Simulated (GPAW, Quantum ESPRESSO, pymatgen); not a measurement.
# How much do settings and programs move the PBE cell of TePb (Altaite)?, part 2 of 2

The experiment: a structure determination of TePb (Altaite) (doi:10.1107/S0108270187091509, 1987; from the Crystallography Open Database) gives coordinates of symmetry Fm-3m and, in the standard setting, a = 6.4541 Å, at 298 K. Of 2 other database entries left by a screen for date, conditions and known doubts (one for each paper, copies merged, outliers from papers on other subjects dropped), 2 agree within 0.3 % on the edges; their volumes differ by +0.4 to +0.9 %. An edge of 6.4595 Å at 300 K is reported in pmc:6888120. The calculations give a static lattice, without the thermal and zero-point expansion that the measured cell holds, so a cell somewhat smaller than measured can be the better one. Before PBE is judged against this, how far do numerical settings and the program move its result?

Plane-wave DFT relaxations.

So far. Step 4 (PBE, k-mesh 7×7×7): PBE, k-mesh 7×7×7: volume error +5.1 %, against +5.1 % for PBE; the edges move by 0.01 % at most. Step 5 (PBE, cutoff 408 eV): PBE, cutoff 408 eV: volume error +5.3 %, against +5.1 % for PBE; the edges move by 0.04 % at most.

## Step 6: PBE, k-mesh 12×12×12

Level of this step: DFT, PBE, plane waves, GBRV 1.5 ultrasoft potentials, scalar-relativistic, no spin, cell and ions relaxed at zero pressure, no thermal or zero-point expansion (Quantum ESPRESSO).

This run takes the base input with another k-mesh, to see whether the cell has converged in Brillouin-zone sampling.

pw.in

```
&control
  calculation = 'vc-relax'
  pseudo_dir = './'
  outdir = './tmp'
  disk_io = 'none'
  tstress = .true.
  tprnfor = .true.
  forc_conv_thr = 3.89e-04
  etot_conv_thr = 1.0e-4
  nstep = 60
/
&system
  ibrav = 0
  nat = 2
  ntyp = 2
  ecutwfc = 40
  ecutrho = 240
  occupations = 'smearing'
  smearing = 'fd'
  degauss = 0.00367
/
&electrons
  conv_thr = 1.0e-08
  mixing_beta = 0.4
  electron_maxstep = 120
/
&ions
/
&cell
  press_conv_thr = 0.15
/
ATOMIC_SPECIES
  Te 127.600 te_pbe_v1.uspp.F.UPF
  Pb 207.200 pb_pbe_v1.uspp.F.UPF
CELL_PARAMETERS angstrom
  0.00000000 3.22705000 3.22705000
  3.22705000 0.00000000 3.22705000
  3.22705000 3.22705000 0.00000000
ATOMIC_POSITIONS crystal
  Te 0.50000000 0.50000000 0.50000000
  Pb 0.00000000 0.00000000 0.00000000
K_POINTS automatic
  12 12 12 0 0 0
```

Run with:

```console
$ OMP_NUM_THREADS=1 mpirun -n 4 pw.x -nk 4 -in pw.in > pw.x.log
```

Output:

```text
[banner, memory and clock lines left out]
Program PWSCF v.7.5 starts

          URL

     Message from routine setup:
     using ibrav=0 with symmetry is DISCOURAGED, use correct ibrav instead

     G-vector sticks info

     bravais-lattice index     =            0
     lattice parameter (alat)  =       8.6242  a.u.
     unit-cell volume          =     453.5693 (a.u.)^3
     number of atoms/cell      =            2
[...]
Computing stress (Cartesian axis) and pressure

     negative rho (up, down):  1.605E-02 0.000E+00
          total   stress  (Ry/bohr**3)                   (kbar)     P=       -0.09
[...]
-0.00000000  -0.00000059  -0.00000000           -0.00       -0.09       -0.00
  -0.00000000  -0.00000000  -0.00000059           -0.00       -0.00       -0.09

     Message from routine punch:
     Nothing written, as per user request (disk_io='none')

     [... timings left out ...]
[key lines of the parts left out:]
!    total energy              =    -190.71646723 Ry
the Fermi energy is     7.2172 ev
convergence has been achieved in   9 iterations
```

The job ended after 48 s (4 MPI ranks of Arm Neoverse V2, shared host; peak memory 0.37 GiB; 3.2 min of CPU time).

Conventional cell: a = 6.5629 Å (+1.69 %); volume 35.334 Å³ an atom.

PBE, k-mesh 12×12×12: volume error +5.1 %, against +5.1 % for PBE; the edges move by 0.00 % at most.

## Step 7: PBE (GPAW)

PBE is run once more in GPAW, as an independent check.

run.py

```python
from ase import Atoms
from ase.constraints import FixSymmetry
from ase.filters import FrechetCellFilter
from ase.optimize import BFGS
from ase.parallel import parprint
from gpaw import GPAW, PW, FermiDirac

atoms = Atoms(["Te", "Pb"],
              cell=[[0.0, 3.22705, 3.22705], [3.22705, 0.0, 3.22705], [3.22705, 3.22705, 0.0]],
              scaled_positions=[[0.5, 0.5, 0.5], [0.0, 0.0, 0.0]],
              pbc=True)
atoms.calc = GPAW(mode=PW(700), xc="PBE", kpts={"size": (9, 9, 9), "gamma": True},
                  occupations=FermiDirac(0.05), convergence={"density": 1e-6}, maxiter=150, txt="gpaw.txt")
atoms.set_constraint(FixSymmetry(atoms))
opt = BFGS(FrechetCellFilter(atoms), trajectory="relax.traj")
done = opt.run(fmax=0.01, steps=60)
parprint("converged:", done)
parprint("cell:", atoms.cell.cellpar().round(5))
parprint("pressure (GPa): %.3f" % (-atoms.get_stress()[:3].mean() * 160.21766))
```

Run with:

```console
$ OMP_NUM_THREADS=1 mpirun -n 4 gpaw python run.py > run.log
```

Output:

```text
Step     Time          Energy          fmax
BFGS:    0 --:--:--       -7.797994        0.423056
BFGS:    1 --:--:--       -7.804893        0.337372
BFGS:    2 --:--:--       -7.817392        0.018001
BFGS:    3 --:--:--       -7.817431        0.000841
converged: True
cell: [ 4.63545  4.63545  4.63545 60.      60.      60.     ]
pressure (GPa): 0.004
```

Conventional cell: a = 6.5555 Å (+1.57 %); volume 35.215 Å³ an atom.

PBE (GPAW): volume error +4.8 %, against +5.1 % for PBE; the edges move by 0.11 % at most.

## Step 8: PBE, k-mesh 1×1×1

The next run changes the settings shown in the input.

pw.in: that of step 6 with these lines changed.

```diff
@@ -9,3 +9,3 @@
   etot_conv_thr = 1.0e-4
-  nstep = 60
+  nstep = 30
 /
@@ -42,2 +42,2 @@
 K_POINTS automatic
-  12 12 12 0 0 0
+  1 1 1 0 0 0
```

Run with:

```console
$ OMP_NUM_THREADS=1 mpirun -n 4 pw.x -nk 4 -in pw.in > pw.x.log
```

Output:

```text
[banner, memory and clock lines left out]
Program PWSCF v.7.5 starts

          URL

     Message from routine setup:
     using ibrav=0 with symmetry is DISCOURAGED, use correct ibrav instead

     Message from routine divide_et_impera:
     suboptimal parallelization: some nodes have no k-points

     G-vector sticks info

     bravais-lattice index     =            0
     lattice parameter (alat)  =       8.6242  a.u.
     unit-cell volume          =     453.5693 (a.u.)^3
     number of atoms/cell      =            2
     number of atomic types    =            2
     number of electrons       =        20.00
     number of Kohn-Sham states=           14
     kinetic-energy cutoff     =      40.0000  Ry
     charge density cutoff     =     240.0000  Ry
     scf convergence threshold =      1.0E-08
     mixing beta               =       0.4000
     number of iterations used =            8  plain     mixing
     energy convergence thresh.=      1.0E-04
     force convergence thresh. =      3.9E-04
     press convergence thresh. =      1.5E-01
     Exchange-correlation= SLA  PW   PBE  PBE
                           (   1   4   3   4   0   0   0)
     nstep                     =           30

     celldm(1)=   8.624215  celldm(2)=   0.000000  celldm(3)=   0.000000
     celldm(4)=   0.000000  celldm(5)=   0.000000  celldm(6)=   0.000000

     crystal axes: (cart. coord. in units of alat)
               a(1) = (   0.000000   0.707107   0.707107 )
               a(2) = (   0.707107   0.000000   0.707107 )
               a(3) = (   0.707107   0.707107   0.000000 )

     reciprocal axes: (cart. coord. in units 2 pi/alat)
               b(1) = ( -0.707107  0.707107  0.707107 )
               b(2) = (  0.707107 -0.707107  0.707107 )
               b(3) = (  0.707107  0.707107 -0.707107 )

     PseudoPot. # 1 for Te read from file:
     ./te_pbe_v1.uspp.F.UPF
     Pseudo is Ultrasoft + core correction, Zval =  6.0
     Generated by new atomic code, or converted to UPF format
     Using radial grid of  891 points,  5 beta functions with:
                l(1) =   0
                l(2) =   0
                l(3) =   1
[...]
Q(r) pseudized with  6 coefficients,  rinner =    1.800   1.800   1.800
                                                       1.800   1.800

     PseudoPot. # 2 for Pb read from file:
     ./pb_pbe_v1.uspp.F.UPF
     Pseudo is Ultrasoft + core correction, Zval = 14.0
     Generated by new atomic code, or converted to UPF format
     Using radial grid of  899 points,  6 beta functions with:
[...]
Q(r) pseudized with  6 coefficients,  rinner =    1.000   1.000   1.000
                                                       1.000   1.000

     atomic species   valence    mass     pseudopotential
[...]
l(5) =   2
                l(6) =   2
     Q(r) pseudized with  6 coefficients,  rinner =    1.000   1.000   1.000
                                                       1.000   1.000

     atomic species   valence    mass     pseudopotential
     Te                6.00   127.60000     Te( 1.00)
     Pb               14.00   207.20000     Pb( 1.00)

     48 Sym. Ops., with inversion, found

   Cartesian axes

     site n.     atom                  positions (alat units)
         1        Te     tau(   1) = (   0.8329612   0.8329612   0.8329612  )
         2        Pb     tau(   2) = (  -0.0000000  -0.0000000   0.0000000  )

     number of k points=     1  Fermi-Dirac smearing, width (Ry)=  0.0037
     [... k-point list left out ...]

     Dense  grid:    46367 G-vectors     FFT dimensions: (  54,  54,  54)

     Smooth grid:    25509 G-vectors     FFT dimensions: (  45,  45,  45)

     Check: negative core charge=   -0.000003

     Initial potential from superposition of free atoms

     starting charge      19.9974, renormalised to      20.0000

[...]
Starting wfcs are   13 randomized atomic wfcs +    1 random wfcs

     per-process dynamical memory:    58.0 Mb

     Self-consistent Calculation

[...]
c_bands:  1 eigenvalues not converged
[...]
total energy              =    -190.45974817 Ry
[...]
iteration # 16     ecut=    40.00 Ry     beta= 0.40
     Davidson diagonalization with overlap
     ethr =  2.05E-11,  avg # of iterations =  1.0

[...]
total energy              =    -190.45974817 Ry
     estimated scf accuracy    <          2.1E-09 Ry

     iteration # 17     ecut=    40.00 Ry     beta= 0.40
     Davidson diagonalization with overlap
     ethr =  1.05E-11,  avg # of iterations =  9.0

[...]
End of self-consistent calculation
     [... eigenvalues left out ...]
     the Fermi energy is     3.9213 ev

!    total energy              =    -190.45974817 Ry
     estimated scf accuracy    <          4.0E-11 Ry
     smearing contrib. (-TS)   =      -0.00000000 Ry
     internal energy E=F+TS    =    -190.45974817 Ry

     The total energy is F=E-TS. E is the sum of the following terms:
     one-electron contribution =     -69.96098447 Ry
     hartree contribution      =      43.93812968 Ry
     xc contribution           =     -77.65889757 Ry
     ewald contribution        =     -86.77799582 Ry

     convergence has been achieved in  17 iterations

     negative rho (up, down):  1.555E-02 0.000E+00

     Forces acting on atoms (cartesian axes, Ry/au):

     atom    1 type  1   force =     0.00000000    0.00000000    0.00000000
     atom    2 type  2   force =     0.00000000    0.00000000    0.00000000

     Total force =     0.000000     Total SCF correction =     0.000000

     Computing stress (Cartesian axis) and pressure

     negative rho (up, down):  1.555E-02 0.000E+00
          total   stress  (Ry/bohr**3)                   (kbar)     P=       -0.39
[...]
0.00000000  -0.00000265   0.00000000            0.00       -0.39        0.00
   0.00000000   0.00000000  -0.00000265            0.00        0.00       -0.39

     Message from routine punch:
     Nothing written, as per user request (disk_io='none')

     [... timings left out ...]
```

The job ended after 15 s (4 MPI ranks; peak memory 0.43 GiB).

The run finished. A setting was moved off its sound value on purpose, so it serves as a test and not as the result.

The fault put into the input: one k-point (grid = [1, 1, 1]).

Cell at the end: a = 7.603 Å, against 6.563 Å for PBE.

So few k-points sample the bands at unrepresentative places. The cure is a mesh converged for this cell size.

## Step 9: All runs together

```csv
run,Δa (%),ΔV (%),wall time
PBE,+1.68,+5.1,27 s
"PBE, cutoff 735 eV",+1.67,+5.1,50 s
"PBE, k-mesh 7×7×7",+1.68,+5.1,18 s
"PBE, cutoff 408 eV",+1.72,+5.3,14 s
"PBE, k-mesh 12×12×12",+1.69,+5.1,48 s
PBE (GPAW),+1.57,+4.8,–
```

Quantum ESPRESSO times are on 4 MPI ranks of Arm Neoverse V2, shared host.

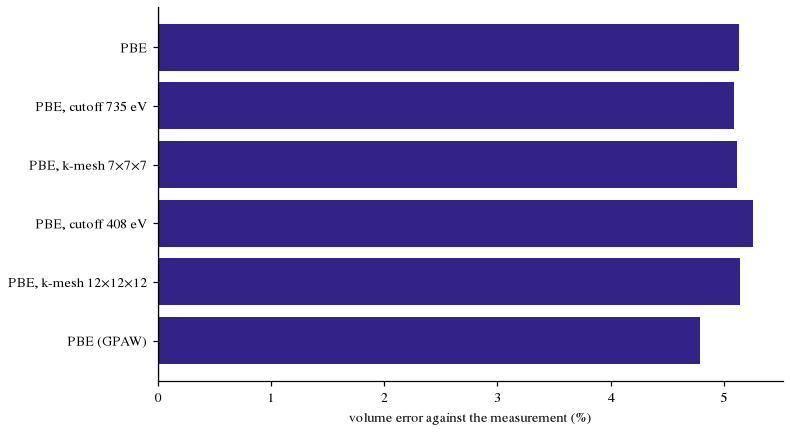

Volume error of each run; bars to the left are cells smaller than measured.

## Step 10: Outcome

```yaml
measured_volume: 33.606 Å³ an atom
pbe_base_settings: 35.332 Å³ an atom (+5.1 %)
range_over_the_runs_of_the_table: +4.8 to +5.3 %
```

What this shows: Among the runs of the table, settings and programs move the PBE volume by 0.3 points at most (PBE (GPAW)) and single edges by 0.11 %, against a volume error of +5.1 % in the base run. A denser mesh and a higher cutoff move no edge by more than 0.02 %. Across programs and their potentials the volume differs by -0.3 points (PBE (GPAW)); their own cutoffs and meshes weren't tested, so this compares set-ups and not programs. Thermal and zero-point motion add to the measured volume, from a few tenths of a percent in stiff or open networks to a few percent in soft salts, soft metals and crystals of the lightest elements. A static lattice lacks it, so the fair target lies below the measured volume, by an amount that wasn't calculated. The other entries differ from the reference by up to 0.9 % in volume. No run shown here has spin-orbit coupling, which can matter for elements this heavy. The series held 11 more runs that this account leaves out, of which 1 used unsound settings on purpose. Their results may lie outside the ranges given here.

[Logs are printed without paths, hosts, clocks, repeated set-up lines and the standing remarks that a program may print on its own settings, such as how far it seeks lower states.]

[Hosts, paths, dates, database ids (printed as entryN), source tags and the programs' standing remarks are cut or masked in the printed files.]

[Quantum ESPRESSO's closing line is left out.]
